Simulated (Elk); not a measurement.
# Which kernel shows the exciton? All-electron spectra of BeSe (F-43m)

Aim: the absorption spectrum of BeSe (F-43m) from independent particles, RPA, two TDDFT kernels and the Bethe-Salpeter equation.

Main program and level: Elk 11.2.3 (patched build); PBE with a scissors shift, linear response and BSE, all-electron APW+lo.

The database entry behind the starting cell differs from later determinations by our own check (about 1.3 % short), so it need not match the best structure at ambient conditions.

### Step 1. The structure

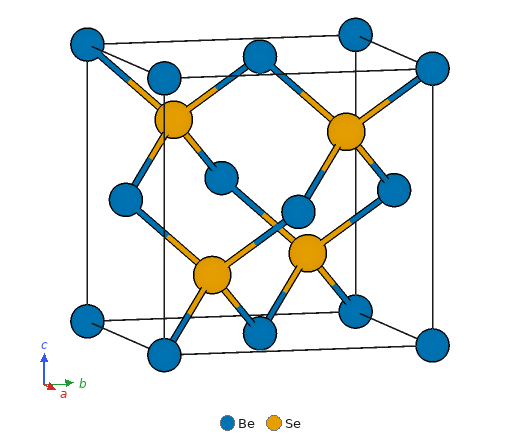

The cell as given, slightly off an axis (beryllium blue, selenium orange). This picture shows the conventional cell, with its axes. Bonds to atoms that aren't drawn are left out. Some periodic images of atoms are drawn too.

The cell and positions come from the Crystallography Open Database and are kept as given unless a step says otherwise.

### Step 2. Ground state

elk.in reads:

```
tasks
  0

xctype
  20

rgkmax
  8.5

gmaxvr
  18.0

lmaxapw
  10

lmaxo
  8

nxlo
  2

lorbcnd
  .true.

autolinengy
  .true.

tshift
  .false.

ngridk
  8 8 8

swidth
  0.0005

maxscl
  80

sppath
  './'

avec
  -0.0000000000 4.7904557259 4.7904557259
  4.7904557259 0.0000000000 4.7904557259
  4.7904557259 4.7904557259 -0.0000000000

atoms
  2
  'Be.in'
  1
  0.0000000000 0.0000000000 0.0000000000
  'Se.in'
  1
  0.2500000000 0.2500000000 0.2500000000
```

Command:

```sh
> OMP_NUM_THREADS=4 elk > log
```

Numbers of over 12 decimals in the logs are rounded to 6 here.

What it wrote:

```text
┌─────────────────────────┐
│ Elk code version 11.2.3 │
└─────────────────────────┘

All units are atomic (Hartree, Bohr, etc.)

┌─────────────────────────────────────────────────┐
│ Ground-state run starting from atomic densities │
└─────────────────────────────────────────────────┘

Lattice vectors :
  -0.000000000       4.790455726       4.790455726
   4.790455726       0.000000000       4.790455726
   4.790455726       4.790455726      -0.000000000

Reciprocal lattice vectors :
 -0.6558024608      0.6558024608      0.6558024608
  0.6558024608     -0.6558024608      0.6558024608
  0.6558024608      0.6558024608     -0.6558024608

Unit cell volume      :    219.8672213
Brillouin zone volume :    1.128181873

Muffin-tin inner radius fraction :   0.1000000000E-01

Nuclei treated as point charges

Species : 1 (Be)
 parameters loaded from : Be.in
 name : beryllium
 nuclear charge    :   -4.000000000
 electronic charge :    4.000000000
 atomic mass :    16428.20280
 muffin-tin radius :    1.756567009
 number of radial points in muffin-tin :    593
 inner part over the whole radius :   0.9903761512E-02
 number on inner part of muffin-tin    :    403
 approximate nuclear radius :   0.4290726161E-04
 number of mesh points to nuclear radius :    156
 atomic positions (lattice), magnetic fields (Cartesian) :
  1 :   0.00000000  0.00000000  0.00000000    0.00000000  0.00000000  0.00000000

Species : 2 (Se)
 parameters loaded from : Se.in
 name : selenium
 nuclear charge    :   -34.00000000
 electronic charge :    34.00000000
 atomic mass :    143935.2749
 muffin-tin radius :    2.342089345
 number of radial points in muffin-tin :    993
 inner part over the whole radius :   0.9889544465E-02
 number on inner part of muffin-tin    :    702
 approximate nuclear radius :   0.7785908700E-04
 number of mesh points to nuclear radius :    343
 atomic positions (lattice), magnetic fields (Cartesian) :
  1 :   0.25000000  0.25000000  0.25000000    0.00000000  0.00000000  0.00000000

Total number of atoms per unit cell :    2
Total muffin-tin volume :    76.51743492
 ratio of muffin-tin to unit cell volume :   0.3480165641

Spin treatment :
 spin-unpolarised

Number of Bravais lattice symmetries :   48
Number of crystal symmetries         :   24
Crystal has no inversion symmetry
Complex Hermitian eigensolver will be used

k-point grid :      8     8     8
k-point offset :    0.000000000       0.000000000       0.000000000
k-point set is reduced with full crystal symmetry group
Total number of k-points :       43

Muffin-tin radius times maximum |G+k| :    8.500000000
 using average radius
Maximum |G+k| for APW functions       :    4.147700741
Maximum (1/2)|G+k|²                   :    8.601710720
Maximum |G| for potential and density :    18.00000000
Constant for pseudocharge density :   11
 order of it for each species :   18  18
[...]
sum of occupied eigenvalues :     -1417.5154066081
 electron kinetic            :      2502.8389526836
 core electron kinetic       :      2293.6007927833
 Coulomb                     :     -4857.2731129902
 Coulomb potential           :     -3798.3380413517
 nuclear-nuclear             :     -291.80861147457
 electron-nuclear            :     -5337.1723987481
 Hartree                     :      771.70789723242
 Madelung                    :     -2958.1040923144
 xc potential                :     -122.01631794007
 exchange                    :     -89.186728432837
 correlation                 :     -1.802177
 electron entropic           :    -0.97894653891962E-12
 total energy                :     -2445.4230661995

Difference between fixed linearisation and Fermi energies (dlefe) :  -0.1235367044

Density of states at Fermi energy :   0.1999988637E-06
 (states/Hartree/unit cell)

Estimated indirect band gap :   0.9500115111E-01
 from k-point 1 to k-point 27
Estimated direct band gap   :   0.1731498212
 at k-point 1

Charges :
 core                        :    20.00000000
 valence                     :    18.00000000
 interstitial                :    2.688326982
 muffin-tins (core leakage)
  species : 1 (Be)
   atom 1                    :    2.821516632     (  0.1434858728E-02)
  species : 2 (Se)
   atom 1                    :    32.49015639     (  0.8687750595E-04)
 total in muffin-tins        :    35.31167302
 total calculated charge     :    37.99849548
 total charge                :    38.00000000
 error                       :   0.1504519738E-02

[... loops left out ...]

┌──────────────────┐
│ Loop number : 15 │
└──────────────────┘

Energies :
 Fermi                       :     0.191995
 sum of occupied eigenvalues :     -1412.8617786307
 electron kinetic            :      2503.1185757229
 core electron kinetic       :      2293.3815646771
 Coulomb                     :     -4857.1898950493
 Coulomb potential           :     -3797.6151896446
 nuclear-nuclear             :     -291.80861147457
 electron-nuclear            :     -5337.5389529756
 Hartree                     :      772.15766940085
 Madelung                    :     -2958.3823002270
 xc potential                :     -118.36516470906
 exchange                    :     -89.190465840074
 correlation                 :     -1.802961
 electron entropic           :    -0.97895936865239E-12
 total energy                :     -2445.0647456900

Difference between fixed linearisation and Fermi energies (dlefe) :  -0.1219758767

Density of states at Fermi energy :   0.1999988969E-06
 (states/Hartree/unit cell)

Estimated indirect band gap :   0.9313646347E-01
 from k-point 1 to k-point 27
Estimated direct band gap   :   0.1725696751
 at k-point 1

Charges :
 core                        :    20.00000000
 valence                     :    18.00000000
 interstitial                :    2.688389687
 muffin-tins (core leakage)
  species : 1 (Be)
   atom 1                    :    2.760050662     (  0.1433217419E-02)
  species : 2 (Se)
   atom 1                    :    32.55155965     (  0.8667779629E-04)
 total in muffin-tins        :    35.31161031
 total calculated charge     :    37.99849271
 total charge                :    38.00000000
 error                       :   0.1507285575E-02

┌──────────────────────────────┐
│ Self-consistent loop stopped │
└──────────────────────────────┘

Warning : core states of species 1 leak from the muffin-tin :   0.1433217419E-02

Wrote STATE.OUT
```

It took 29 s on 4 threads of Arm Neoverse V1, shared host; peak memory 0.14 GiB.

Gap 2.53 eV, least direct gap 4.70 eV on this mesh.

### Step 3. TB09 potential

The TB09 potential is fitted to give wider gaps than a GGA at the cost of a density functional; the difference of the two least direct gaps sets the scissors shift.

elk.in: that of step 2 with these lines changed.

```diff
@@ -4,3 +4,3 @@
 xctype
-  20
+  100 208 12
 
@@ -18,9 +18,3 @@
 
-nxlo
-  2
-
 lorbcnd
-  .true.
-
-autolinengy
   .true.
@@ -37,3 +31,12 @@
 maxscl
-  80
+  35
+
+mixtype
+  3
+
+epspot
+  1.e-5
+
+epsengy
+  1.0
```

Command:

```sh
> OMP_NUM_THREADS=4 elk > log
```

What it wrote:

```text
┌─────────────────────────┐
│ Elk code version 11.2.3 │
└─────────────────────────┘

All units are atomic (Hartree, Bohr, etc.)

┌─────────────────────────────────────────────────┐
│ Ground-state run starting from atomic densities │
└─────────────────────────────────────────────────┘

Lattice vectors :
  -0.000000000       4.790455726       4.790455726
   4.790455726       0.000000000       4.790455726
   4.790455726       4.790455726      -0.000000000

Reciprocal lattice vectors :
 -0.6558024608      0.6558024608      0.6558024608
[...]
muffin-tins (core leakage)
  species : 1 (Be)
   atom 1                    :    2.700562012     (  0.1096726573E-02)
  species : 2 (Se)
   atom 1                    :    32.64492388     (  0.7971311557E-04)
 total in muffin-tins        :    35.34548589
 total calculated charge     :    37.99885052
 total charge                :    38.00000000
 error                       :   0.1149484788E-02

Tran-Blaha '09 constant c :    1.218444098

┌──────────────────────────────┐
│ Self-consistent loop stopped │
└──────────────────────────────┘

Warning : core states of species 1 leak from the muffin-tin :   0.1096726573E-02

Wrote STATE.OUT
[key lines of the parts left out:]
total energy                :     -2353.8967903675
```

Run time: 87 s. Hardware: 4 threads; peak memory 0.15 GiB.

Gap 3.46 eV, least direct gap 5.81 eV on this mesh. The potential's own target was not met, but the gap had settled. The shift taken is 1.119 eV.

### Step 4. Shifted mesh for spectra

Spectra converge faster on a mesh shifted off the symmetry points, so the states are solved again there.

elk.in: that of step 3 with these lines changed.

```diff
@@ -4,3 +4,3 @@
 xctype
-  100 208 12
+  20
 
@@ -18,3 +18,9 @@
 
+nxlo
+  2
+
 lorbcnd
+  .true.
+
+autolinengy
   .true.
@@ -25,3 +31,3 @@
 ngridk
-  8 8 8
+  4 4 4
 
@@ -31,12 +37,9 @@
 maxscl
-  35
+  80
 
-mixtype
-  3
+vkloff
+  0.05 0.15 0.25
 
-epspot
-  1.e-5
-
-epsengy
-  1.0
+nempty
+  10
```

Command:

```sh
> OMP_NUM_THREADS=4 elk > log
```

What it wrote:

```text
┌─────────────────────────┐
│ Elk code version 11.2.3 │
└─────────────────────────┘

All units are atomic (Hartree, Bohr, etc.)

┌─────────────────────────────────────────────────┐
│ Ground-state run starting from atomic densities │
└─────────────────────────────────────────────────┘

Lattice vectors :
  -0.000000000       4.790455726       4.790455726
   4.790455726       0.000000000       4.790455726
   4.790455726       4.790455726      -0.000000000

Reciprocal lattice vectors :
 -0.6558024608      0.6558024608      0.6558024608
[...]
interstitial                :    2.683306765
 muffin-tins (core leakage)
  species : 1 (Be)
   atom 1                    :    2.759704985     (  0.1432782521E-02)
  species : 2 (Se)
   atom 1                    :    32.55698825     (  0.8672886494E-04)
 total in muffin-tins        :    35.31669324
 total calculated charge     :    37.99849205
 total charge                :    38.00000000
 error                       :   0.1507954552E-02

┌──────────────────────────────┐
│ Self-consistent loop stopped │
└──────────────────────────────┘

Warning : core states of species 1 leak from the muffin-tin :   0.1432782521E-02

Wrote STATE.OUT
[key lines of the parts left out:]
total energy                :     -2445.0633191095
```

Wall time 42 s (4 threads); peak memory 0.15 GiB; 2.6 min of CPU time.

Gap 2.67 eV, least direct gap 4.79 eV on this mesh.

### Step 5. Independent particles

The simplest spectrum: a sum over transitions, no local fields.

elk.in: that of step 4 with these lines changed.

```diff
@@ -1,3 +1,4 @@
 tasks
-  0
+  120
+  121
 
@@ -33,8 +34,2 @@
 
-swidth
-  0.0005
-
-maxscl
-  80
-
 vkloff
@@ -44,2 +39,20 @@
   10
+
+swidth
+  0.00551
+
+scissor
+  0.04112
+
+gmaxrf
+  2.5
+
+wplot
+  296 100 0
+  0.0 0.5444
+
+optcomp
+  1 1
+  2 2
+  3 3
```

Command:

```sh
> OMP_NUM_THREADS=4 elk > log
```

What it wrote:

```text
┌─────────────────────────────────┐
│ Elk code version 11.2.3 started │
└─────────────────────────────────┘

Info(readinput): the functional depends on the density's gradient
 muffin-tin radial points multiplied by    2.00000
 (not where nrmtscf is given)

┌────────────────────┐
│ Current task : 120 │
└────────────────────┘
Info(checkmt): changed muffin-tin radius of species 1 (Be) from   1.8000 to   1.7566
Info(checkmt): changed muffin-tin radius of species 2 (Se) from   2.4000 to   2.3421

Info(genpmat): 1 of 64 k-points
Info(genpmat): 2 of 64 k-points
[... further progress lines ...]

Info(writepmat):
 momentum matrix elements written to file PMAT.OUT

┌────────────────────┐
│ Current task : 121 │
└────────────────────┘
Info(dielectric): 1 of 64 k-points
Info(dielectric): 2 of 64 k-points
[... further progress lines ...]

Info(dielectric):
 dielectric tensor written to EPSILON_ij.OUT
 optical conductivity written to SIGMA_ij.OUT
 for components
  i = 1, j = 1
  i = 2, j = 2
  i = 3, j = 3

┌──────────────────┐
│ Elk code stopped │
└──────────────────┘
```

It took 1.6 s on 4 threads; peak memory 0.1 GiB; 4.8 s of CPU time.

ε(0) = 6.36, tallest peak 30.6 at 7.46 eV.

### Step 6. RPA with local fields

Local fields come in through the Hartree kernel.

elk.in: that of step 5 with these lines changed.

```diff
@@ -1,4 +1,3 @@
 tasks
-  120
-  121
+  320
 
@@ -47,3 +46,3 @@
 gmaxrf
-  2.5
+  1.5
 
@@ -57,2 +56,5 @@
   3 3
+
+fxctype
+  1
```

Command:

```sh
> OMP_NUM_THREADS=4 elk > log
```

What it wrote:

```text
┌─────────────────────────────────┐
│ Elk code version 11.2.3 started │
└─────────────────────────────────┘

Info(readinput): the functional depends on the density's gradient
 muffin-tin radial points multiplied by    2.00000
 (not where nrmtscf is given)

┌────────────────────┐
│ Current task : 320 │
└────────────────────┘
Info(checkmt): changed muffin-tin radius of species 1 (Be) from   1.8000 to   1.7566
Info(checkmt): changed muffin-tin radius of species 2 (Se) from   2.4000 to   2.3421
Info(tddftlr): 1 of 64 k-points
Info(tddftlr): 2 of 64 k-points
[... further progress lines ...]

Info(tddftlr):
 Dielectric tensor written to EPSILON_TDDFT_ij.OUT
 Inverse written to EPSINV_TDDFT_ij.OUT
 Macroscopic part written to EPSM_TDDFT_ij.OUT
 for components
  i = 1, j = 1
  i = 2, j = 2
  i = 3, j = 3

 Faraday angle parameters Δδ and Δβ written to FARADAY.OUT
 MOKE Kerr angle written to KERR_TDDFT.OUT
 Magnetic linear dichroism (MLD) spectrum written to MLD.OUT

 Note that the q-vector is zero and therefore the head of the
 tensor is a 3 × 3 matrix and the wings are 3 × ngrf matrices

┌──────────────────┐
│ Elk code stopped │
└──────────────────┘
```

It took 3.7 s on 4 threads; peak memory 0.11 GiB.

ε(0) = 5.75, tallest peak 24.3 at 7.51 eV.

### Step 7. Bootstrap kernel

The bootstrap kernel is long-ranged and tied to the screening, and can bind an exciton.

elk.in: that of step 6 with these lines changed.

```diff
@@ -58,3 +58,3 @@
 fxctype
-  1
+  210
```

Command:

```sh
> OMP_NUM_THREADS=4 elk > log
```

What it wrote:

```text
┌─────────────────────────────────┐
│ Elk code version 11.2.3 started │
└─────────────────────────────────┘

Info(readinput): the functional depends on the density's gradient
 muffin-tin radial points multiplied by    2.00000
 (not where nrmtscf is given)

┌────────────────────┐
│ Current task : 320 │
└────────────────────┘
Info(checkmt): changed muffin-tin radius of species 1 (Be) from   1.8000 to   1.7566
Info(checkmt): changed muffin-tin radius of species 2 (Se) from   2.4000 to   2.3421
Info(tddftlr): 1 of 64 k-points
Info(tddftlr): 2 of 64 k-points
[... further progress lines ...]
Info(tddftlr): done 10 bootstrap iterations
 head of matrix v⁻¹⸍² f_xc v⁻¹⸍² :   0.1350537666
  multiplied by -4π gives α :   -1.697135684

Info(tddftlr):
 Dielectric tensor written to EPSILON_TDDFT_ij.OUT
 Inverse written to EPSINV_TDDFT_ij.OUT
 Macroscopic part written to EPSM_TDDFT_ij.OUT
 for components
  i = 1, j = 1
  i = 2, j = 2
  i = 3, j = 3

 Faraday angle parameters Δδ and Δβ written to FARADAY.OUT
 MOKE Kerr angle written to KERR_TDDFT.OUT
 Magnetic linear dichroism (MLD) spectrum written to MLD.OUT

 Note that the q-vector is zero and therefore the head of the
 tensor is a 3 × 3 matrix and the wings are 3 × ngrf matrices

┌──────────────────┐
│ Elk code stopped │
└──────────────────┘
```

Elapsed: 3.8 s, on 4 threads; peak memory 0.11 GiB; 14 s of CPU time.

ε(0) = 6.43, tallest peak 29.8 at 6.46 eV.

### Step 8. Adiabatic LDA kernel

A local kernel lacks the 1/q² term that binds excitons in a solid.

elk.in: that of step 7 with these lines changed.

```diff
@@ -58,3 +58,3 @@
 fxctype
-  210
+  3
```

Command:

```sh
> OMP_NUM_THREADS=4 elk > log
```

What it wrote:

```text
┌─────────────────────────────────┐
│ Elk code version 11.2.3 started │
└─────────────────────────────────┘

Info(readinput): the functional depends on the density's gradient
 muffin-tin radial points multiplied by    2.00000
 (not where nrmtscf is given)

┌────────────────────┐
│ Current task : 320 │
└────────────────────┘
Info(checkmt): changed muffin-tin radius of species 1 (Be) from   1.8000 to   1.7566
Info(checkmt): changed muffin-tin radius of species 2 (Se) from   2.4000 to   2.3421
Info(tddftlr): 1 of 64 k-points
Info(tddftlr): 2 of 64 k-points
[... further progress lines ...]

Info(tddftlr):
 Dielectric tensor written to EPSILON_TDDFT_ij.OUT
 Inverse written to EPSINV_TDDFT_ij.OUT
 Macroscopic part written to EPSM_TDDFT_ij.OUT
 for components
  i = 1, j = 1
  i = 2, j = 2
  i = 3, j = 3

 Faraday angle parameters Δδ and Δβ written to FARADAY.OUT
 MOKE Kerr angle written to KERR_TDDFT.OUT
 Magnetic linear dichroism (MLD) spectrum written to MLD.OUT

 Note that the q-vector is zero and therefore the head of the
 tensor is a 3 × 3 matrix and the wings are 3 × ngrf matrices

┌──────────────────┐
│ Elk code stopped │
└──────────────────┘
```

The job ended after 4.8 s (4 threads; peak memory 0.11 GiB; 15 s of CPU time).

ε(0) = 5.89, tallest peak 25.6 at 7.51 eV.

### Step 9. Inverse dielectric matrix

The static inverse dielectric matrix screens the electron-hole attraction in the next steps.

elk.in: that of step 8 with these lines changed.

```diff
@@ -1,3 +1,3 @@
 tasks
-  320
+  180
 
@@ -46,3 +46,3 @@
 gmaxrf
-  1.5
+  2.5
 
@@ -56,5 +56,2 @@
   3 3
-
-fxctype
-  3
```

Command:

```sh
> OMP_NUM_THREADS=4 elk > log
```

What it wrote:

```text
┌─────────────────────────────────┐
│ Elk code version 11.2.3 started │
└─────────────────────────────────┘

Info(readinput): the functional depends on the density's gradient
 muffin-tin radial points multiplied by    2.00000
 (not where nrmtscf is given)

┌────────────────────┐
│ Current task : 180 │
└────────────────────┘
Info(checkmt): changed muffin-tin radius of species 1 (Be) from   1.8000 to   1.7566
Info(checkmt): changed muffin-tin radius of species 2 (Se) from   2.4000 to   2.3421

Info(epsinv): 1 of 10 q-points
Info(epsinv): 2 of 10 q-points
[... further progress lines ...]

Info(writeepsinv):
 inverse RPA dielectric function, ϵ⁻¹(G,G',q,w), written to EPSINV.OUT

┌──────────────────┐
│ Elk code stopped │
└──────────────────┘
```

Wall time 47 s (4 threads); peak memory 0.11 GiB.

(Continued in part 2 of 2.)

[Paths, hosts, dates, memory and timing lines, banners, echoed tables and standing remarks are left out of the program output.]

[Logs are printed without paths, hosts, clocks, repeated set-up lines and the standing remarks that a program may print on its own settings, such as how far it seeks lower states.]

[Runs of the session that timed out or met a known fault of the program may be left out.]

[Hosts, paths, dates, database ids (printed as entryN), source tags and the programs' standing remarks are cut or masked in the printed files.]
